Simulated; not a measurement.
# How many bands does the GW gap of GeAs (P-1) need?, part 2 of 2

Wanted: a G0W0 gap for GeAs (P-1) that is converged in bands and cutoff, or an estimate of the limit.

G0W0 on LDA, plane waves, PAW. Known limits of the many-body steps: not at the basis limit; screening runs away on this mesh; no spin-orbit coupling; coarse k mesh.

So far. Step 4 (878 empty bands, screening to 130 eV): Against the run with 4×4×2 mesh, 408 empty bands, screening to 78 eV, the gap moves by +0.02 eV.

## 5. Changing the frequency model: 4×4×2 mesh, 408 empty bands, screening to 78 eV, plasmon pole

A plasmon pole stands in for the full frequency dependence of the screening; this run shows what that costs in accuracy. Bands and cutoff differ from the step before, so it is read against an earlier run that matches them.

The input, input.yaml:

```yaml
crystal:
  lattice:
    - [3.809960537, 0.001389526, -0.0012181437]
    - [1.9021475307, 7.4185883367, -0.3943153868]
    - [0.0023216536, 1.8711395419, 9.1323759766]
  atoms:
    - { symbol: Ge, position: [0.2510184794, 0.4978583377, 0.2149353356] }
    - { symbol: Ge, position: [0.7489815206, 0.5021416623, 0.7850646644] }
    - { symbol: Ge, position: [0.3758913918, 0.2482705518, 0.0734264158] }
    - { symbol: Ge, position: [0.6241086082, 0.7517294482, 0.9265735842] }
    - { symbol: Ge, position: [0.9307196347, 0.1385984007, 0.4108530784] }
    - { symbol: Ge, position: [0.0692803653, 0.8614015993, 0.5891469216] }
    - { symbol: As, position: [0.6460427981, 0.7077281778, 0.191331586] }
    - { symbol: As, position: [0.3539572019, 0.2922718222, 0.808668414] }
    - { symbol: As, position: [0.972992444, 0.0541104297, 0.1624129269] }
    - { symbol: As, position: [0.027007556, 0.9458895703, 0.8375870731] }
    - { symbol: As, position: [0.3346671312, 0.3307145391, 0.460748272] }
    - { symbol: As, position: [0.6653328688, 0.6692854609, 0.539251728] }
kpoints:
  mp_grid: { grid: [4, 4, 2] }
hamiltonian:
  xc: lda
scf:
  occupations: { method: fixed }
gw:
  n_empty_bands: 408
  ecut_chi: 78
  qp_bands: [v4, c4]
  qp_kpoints: band_edges
  screening: { model: godby_needs }
```

Launch:

```console
> dft run input.yaml --threads 3 --pin off --max-ram 92160MiB --backend cuda --events-out ev --progress --plain --runs-dir out --devices 1 --max-vram 13GiB
```

Numbers of over 12 decimals in the logs are rounded to 6 here.

Log:

```text
GPUs: using 1 of 1 available (devices: 1).
[...]
GPU FFT provider: cuFFT
GPU libraries: cuBLAS 13.8.2, cuFFT 12.4.0, cuSOLVER 12.3.4
Crystal: 12 atoms, lattice volume = 260.905 Å³
Basis set: ecut = 420 eV, 5125 PW (Γ)
Bands: 105, of which v1, the nominal top of the filled ones, is band 87 counted from 1 (86 counted from 0)
Symmetry: 2 space group operations
[...]
k-points: 20 of 32
[...]
1    91     10.9090    -9.2525    -3.9479   -13.6371  0.7907    11.3468    11.3456  root
[...]
19    88      9.7695    -9.8092    -3.4261   -13.6730  0.7945    10.2082    10.2072  root
    19    89     10.0793   -10.4169    -3.4297   -14.3488  0.7907    10.5828    10.5815  root
    19    90     10.1101    -9.6244    -3.4918   -13.5158  0.7934    10.5106    10.5097  root
    19    91     11.0919    -8.2135    -3.9559   -12.4516  0.7940    11.3745    11.3741  root
[key lines of the parts left out:]
SCF converged after 7 iterations
Free energy (F): -53936.500662 eV
Fermi energy:    9.355550 eV
```

Run time: 2.1 min. Hardware: 1 × NVIDIA H100 80GB HBM3 (shared by 6 runs) with 3 threads of AMD EPYC 7R13 (Zen 3), shared host; peak memory 3.1 GiB.

Numbers from this step:

```
bands summed                                 : 495
plasmon-pole fit frequency                   : 30.32 eV
RPA ε∞ on this mesh (eigenvalues)            : 24.25, 24.71, 231.1
plane waves in the screening matrix          : 419
G0W0 gap on the mesh                         : 0.4409 eV
k of the valence top                         : 0, -0.5, -0.5
k of the conduction bottom                   : 0, -0.5, -0.5
starting gap on the mesh                     : 0.1653 eV
least direct G0W0 gap on the computed points : 0.4409 eV
```

Against the run with 4×4×2 mesh, 408 empty bands, screening to 78 eV, the gap moves by −0.04 eV.

## 6. Changing the files: 4×4×2 mesh, 408 empty bands, screening to 78 eV, hard PAW files

Other atomic data (hard PAW) test the pseudisation: the cutoff goes from 420 to 820 eV, with the same valence electrons.

Changes to input.yaml since step 5:

```diff
@@ -22,2 +22,3 @@
   xc: lda
+  pseudopotentials: { kind: paw, source: dft }
 scf:
@@ -29,2 +30,2 @@
   qp_kpoints: band_edges
-  screening: { model: godby_needs }
+  screening: { model: contour_deformation }
```

Log:

```text
GPUs: using 1 of 1 available (devices: 1).
[...]
GPU FFT provider: cuFFT
GPU libraries: cuBLAS 13.8.2, cuFFT 12.4.0, cuSOLVER 12.3.4
Crystal: 12 atoms, lattice volume = 260.905 Å³
Basis set: ecut = 820 eV, 13877 PW (Γ)
Bands: 105, of which v1, the nominal top of the filled ones, is band 87 counted from 1 (86 counted from 0)
Symmetry: 2 space group operations
[...]
k-points: 20 of 32
[...]
19    87      8.9999   -15.3484     1.1045   -14.2811  0.7161     9.0366     9.0372  root
    19    88     10.4339    -9.8288    -3.3602   -13.6901  0.7364    10.8794    10.9351  root
    19    89     10.7439   -10.4377    -3.3880   -14.3669  0.7284    11.2321    11.2851  root
    19    90     10.7740    -9.6395    -3.4241   -13.5291  0.7316    11.1803    11.2395  root
    19    91     11.7552    -8.2187    -3.8987   -12.4545  0.7288    12.0576    12.0923  root ?
[key lines of the parts left out:]
SCF converged after 10 iterations
Free energy (F): -53957.537704 eV
Fermi energy:    10.018877 eV
```

The job ended after 2.7 min (1 × NVIDIA H100 80GB HBM3 (shared by 6 runs) with 3 threads; peak memory 4.2 GiB).

This step gave:

```
bands summed                                 : 495
RPA ε∞ on this mesh (eigenvalues)            : 24.22, 24.68, 224.8
plane waves in the screening matrix          : 419
G0W0 gap on the mesh                         : 0.4822 eV
k of the valence top                         : 0, -0.5, -0.5
k of the conduction bottom                   : 0, -0.5, -0.5
starting gap on the mesh                     : 0.1674 eV
least direct G0W0 gap on the computed points : 0.4822 eV
```

Against the run with 4×4×2 mesh, 408 empty bands, screening to 78 eV, the gap moves by +0.002 eV.

## 7. Side by side

Times are wall times on 1 × NVIDIA H100 80GB HBM3 (shared by 6 runs) with 3 threads of AMD EPYC 7R13 (Zen 3), shared host, good to a factor of about two.

```csv
mesh,files,frequency,bands summed,cutoff (eV),start (eV),G0W0 (eV),time,host memory (GiB)
4×4×2,default PAW,contour deformation,231,39,0.165,0.395,37 s,1.6
4×4×2,default PAW,contour deformation,495,78,0.165,0.480,72 s,2.7
4×4×2,default PAW,contour deformation,965,130,0.165,0.502,3.7 min,5.7
4×4×2,default PAW,plasmon pole,495,78,0.165,0.441,2.1 min,3.1
4×4×2,hard PAW,contour deformation,495,78,0.167,0.482,2.7 min,4.2
```

How the two edges are built up, in eV (the quasiparticle level is the starting level plus Σx plus Σc less Vxc):

```csv
run,edge,start,Σx,Σc,Vxc,Z,QP
231 bands,valence top,9.36,-14.51,0.34,-14.88,0.74,10.07
231 bands,conduction bottom,9.52,-10.92,-2.69,-14.55,0.74,10.47
495 bands,valence top,9.36,-14.51,-0.11,-14.88,0.73,9.62
495 bands,conduction bottom,9.52,-10.92,-3.06,-14.55,0.73,10.10
965 bands,valence top,9.36,-14.51,-0.35,-14.88,0.73,9.38
965 bands,conduction bottom,9.52,-10.92,-3.27,-14.55,0.73,9.89
```

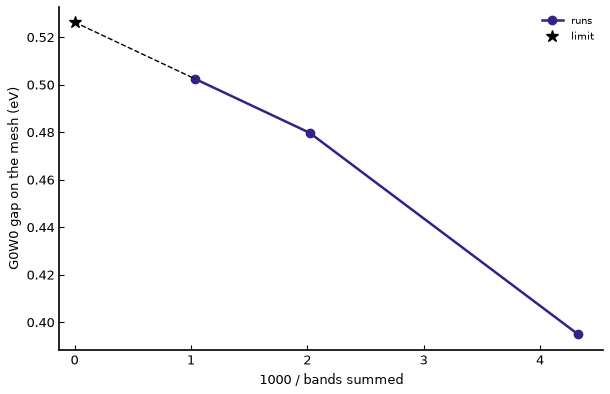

The gap against one over the number of bands; the dashed line carries the two highest rungs to the limit.

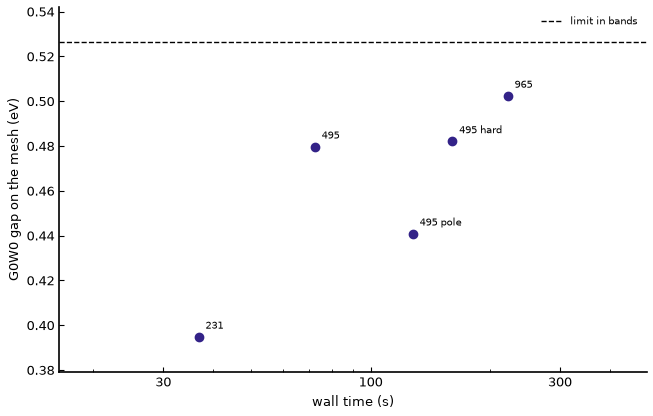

Result against wall time.

## 8. What came out

```json
{"231 bands, 39 eV": "0.395 eV", "495 bands, 78 eV": "0.480 eV", "965 bands, 130 eV": "0.502 eV", "estimated limit in bands and cutoff": "0.53 eV", "mesh and start": "4×4×2, LDA"}
```

**Reading.** A line in one over the bands through the two highest rungs gives 0.53 eV, +0.02 eV from the top rung; the pair below gives 0.55 eV, so the series converges faster than that law. The rungs stand 0.13 eV (231 bands), 0.05 eV (495 bands) and 0.02 eV (965 bands) from it. From 231 to 965 bands the gap moves by +0.11 eV while the time grows 6.0-fold. Σc changes by −0.69 eV at the valence top and −0.58 eV at the conduction bottom, so the levels themselves move more than the gap between them. The plasmon-pole model gives −0.04 eV against contour deformation, 12 % of the correction, and saved no time in this program. Hard PAW files move the gap by +0.002 eV at equal bands and cutoff, +0.002 eV of it in the start. The cheapest rung within 0.1 eV of this estimate is that with 495 bands (72 s). The 4×4×2 mesh is coarse for this cell (its supercell is 15 Å along the shortest edge). The RPA ε∞ on it, from the LDA start, is 24.26, 24.71 and 231.31; such meshes misread the long-range screening, most where the gap is narrow. On this mesh the RPA ε∞ passes 90, more than nearly any semiconductor shows; a coarse mesh does this where one point with a narrow direct gap carries much weight. The screening is then too strong, and the G0W0 gap should not be taken as the material's. The many-body steps are scalar-relativistic: spin-orbit coupling is not in them.

[Paths, hosts, dates, memory and timing lines, banners, echoed tables and standing remarks are left out of the program output.]

[Logs are printed without paths, hosts, clocks, repeated set-up lines and the standing remarks that a program may print on its own settings, such as how far it seeks lower states.]

[Runs of the session that timed out or met a known fault of the program may be left out.]

[Cells called generated may have been cut or substituted from an entry of the Crystallography Open Database or the Materials Project.]

[Hosts, paths, dates, database ids (printed as entryN), source tags and the programs' standing remarks are cut or masked in the printed files.]
